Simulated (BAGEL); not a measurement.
# PBr3 (SMILES BrP(Br)Br) at HF/cc-pVDZ (density fitting with cc-pvqz-jkfit)

What is the vertical ionisation energy of PBr3 at HF/cc-pVDZ (density fitting with cc-pvqz-jkfit)? 

The results are computed with BAGEL 1.2.2.

2 further runs of the same task are left out: 2 set aside as unsound or not needed. Runs told in other sessions of the task aren't counted.

**The experiment to reproduce.**

From NIST CCCBDB, for the gas: dipole moment 0.61 D.

How close the calculation comes is told below.

### 1 The molecule

PBr3: 4 atoms, total charge 0, spin state singlet. As SMILES, `BrP(Br)Br`. The shape is that of a PBE0-D4/def2-TZVP optimisation.

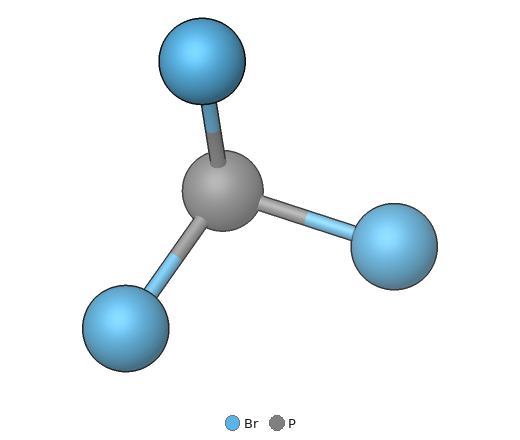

Viewed from a chosen angle; bromine blue, phosphorus grey.

### 2 The energy at HF/cc-pVDZ (density fitting with cc-pvqz-jkfit)

The input, input.json:

```json
{ "bagel": [

{
  "title": "molecule",
  "basis": "cc-pvdz.json",
  "df_basis": "cc-pvqz-jkfit",
  "angstrom": true,
  "geometry": [
    { "atom": "Br", "xyz": [   -0.187020,    0.461130,    1.938200 ] },
    { "atom": "P", "xyz": [   -0.627950,   -0.405170,   -0.060820 ] },
    { "atom": "Br", "xyz": [    1.282150,   -1.446880,   -0.516700 ] },
    { "atom": "Br", "xyz": [   -0.467180,    1.390910,   -1.360660 ] }
  ]
},
{
  "title": "hf"
},
{
  "title": "print",
  "file": "orbitals.molden",
  "orbitals": true
}

]}
```

The basis set cc-pVDZ is read from a file made from the Basis Set Exchange's data (not shown).

Command:

```
$ BAGEL_NUM_THREADS=1 BAGEL input.json > input.out
```

The program printed:

```text
* using 1 threads per process

  ===============================================================
  ===============================================================

  *** Geometry ***

  { "atom" : "Br", "xyz" : [     -0.353417,      0.871409,      3.662667 ] },
  { "atom" : "P", "xyz" : [     -1.186654,     -0.765660,     -0.114933 ] },
  { "atom" : "Br", "xyz" : [      2.422912,     -2.734207,     -0.976421 ] },
  { "atom" : "Br", "xyz" : [     -0.882842,      2.628439,     -2.571275 ] },

  Number of auxiliary basis functions:      802

  Since a DF basis is specified, we compute 2- and 3-index integrals:
    o Being stored without compression. Storage requirement is 0.063 GB

  Number of basis functions:       99
  Number of electrons      :      120

    * METHOD: MOLECULE                             0.82

  *** RHF ***

  === Nuclear Repulsion ===
   940.4624680214

      * DIIS with orbital gradients will be used.

  === RHF iteration (cc-pvdz.json) ===
      0      -8057.81455241          0.01088182           0.44
      1      -8057.88154899          0.00809439           0.44
      2      -8057.94893373          0.00084546           0.45
      3      -8057.95133416          0.00019149           0.46
      4      -8057.95156099          0.00007580           0.45
      5      -8057.95159981          0.00001865           0.45
      6      -8057.95160082          0.00000337           0.45
      7      -8057.95160086          0.00000134           0.45
      8      -8057.95160087          0.00000045           0.45
      9      -8057.95160087          0.00000017           0.45
     10      -8057.95160087          0.00000006           0.45
     11      -8057.95160087          0.00000002           0.45
     12      -8057.95160087          0.00000001           0.45
    * SCF iteration converged.

    * Permanent dipole moment:
           (    0.210933,     0.135973,     0.020238) a.u.

    * METHOD: HF                                   6.37

    * METHOD: PRINT                                0.03

  ===============================================================
```

It took 7.5 s on 1 thread of Arm Neoverse V1, shared host; peak memory 0.3 GiB.

### 3 The doublet cation at the same level

The input, input.json:

```json
{ "bagel": [

{
  "title": "molecule",
  "basis": "cc-pvdz.json",
  "df_basis": "cc-pvqz-jkfit",
  "angstrom": "true",
  "geometry": [
    { "atom": "Br", "xyz": [      -0.187020,       0.461130,       1.938200 ] },
    { "atom": "P", "xyz": [      -0.627950,      -0.405170,      -0.060820 ] },
    { "atom": "Br", "xyz": [       1.282150,      -1.446880,      -0.516700 ] },
    { "atom": "Br", "xyz": [      -0.467180,       1.390910,      -1.360660 ] }
  ]
},

{
  "title": "uhf",
  "charge": 1,
  "nopen": 1
},

{
  "title": "print",
  "file": "orbitals.molden",
  "orbitals": "true"
}

]}
```

The basis set cc-pVDZ is read from a file made from the Basis Set Exchange's data (not shown).

Command:

```
$ BAGEL_NUM_THREADS=1 BAGEL input.json > input.out
```

The program printed:

```text
* using 1 threads per process

  ===============================================================
  ===============================================================

  *** Geometry ***

  { "atom" : "Br", "xyz" : [     -0.353417,      0.871409,      3.662667 ] },
  { "atom" : "P", "xyz" : [     -1.186654,     -0.765660,     -0.114933 ] },
  { "atom" : "Br", "xyz" : [      2.422912,     -2.734207,     -0.976421 ] },
  { "atom" : "Br", "xyz" : [     -0.882842,      2.628439,     -2.571275 ] },

  Number of auxiliary basis functions:      802

  Since a DF basis is specified, we compute 2- and 3-index integrals:
    o Being stored without compression. Storage requirement is 0.063 GB

  Number of basis functions:       99
  Number of electrons      :      120

    * METHOD: MOLECULE                             0.82

  *** Open-shell HF ***

  === Nuclear Repulsion ===
   940.4624680214

      * DIIS with orbital gradients will be used.

  === UHF iteration (cc-pvdz.json) ===
      0      -8057.35298185          0.02862962           0.90
      1      -8057.43042822          0.02499336           0.90
      2      -8057.50203064          0.02022577           0.90
      3      -8057.60311766          0.00123879           0.90
      4      -8057.60492169          0.00038794           0.91
      5      -8057.60533034          0.00015683           0.90
      6      -8057.60542099          0.00006090           0.91
      7      -8057.60543432          0.00002487           0.91
      8      -8057.60543639          0.00000969           0.91
      9      -8057.60543676          0.00000502           0.90
     10      -8057.60543680          0.00000240           0.91
     11      -8057.60543685          0.00000140           0.91
     12      -8057.60543688          0.00000070           0.91
     13      -8057.60543689          0.00000025           0.91
     14      -8057.60543689          0.00000012           0.92
     15      -8057.60543689          0.00000005           0.91
     16      -8057.60543689          0.00000002           0.91
     17      -8057.60543689          0.00000001           0.92
    * SCF iteration converged.

    * S^2 (UHF) is 0.7953

    * Permanent dipole moment:
           (    0.558664,     0.360396,     0.054007) a.u.

    * METHOD: UHF                                 16.91

    * METHOD: PRINT                                0.03

  ===============================================================
```

It took 18 s on 1 thread of Arm Neoverse V1, shared host; peak memory 0.3 GiB.

### 4 What came out

Level: HF/cc-pVDZ (density fitting with cc-pvqz-jkfit).

| quantity | value |
| --- | --- |
| singlet PBr3: total energy | -8057.95160 Eh |
| singlet PBr3: dipole moment | 0.64 D |
| singlet PBr3: HOMO energy | -10.37 eV |
| singlet PBr3: LUMO energy | 1.46 eV |
| singlet PBr3: HOMO–LUMO gap | 11.83 eV |
| doublet cation: total energy | -8057.60544 Eh |
| doublet cation: ⟨S²⟩ | 0.795 |
| vertical ionisation energy (to the doublet cation) | 9.420 eV |

In words: Removing an electron at fixed nuclei costs 9.42 eV (909 kJ/mol). The negative HOMO energy of the first species, 10.37 eV, lies 0.95 eV above that difference. At HF/cc-pVDZ: The measured dipole moment is 0.61 D (NIST CCCBDB); the computed value is 0.03 D (5 %) too high.
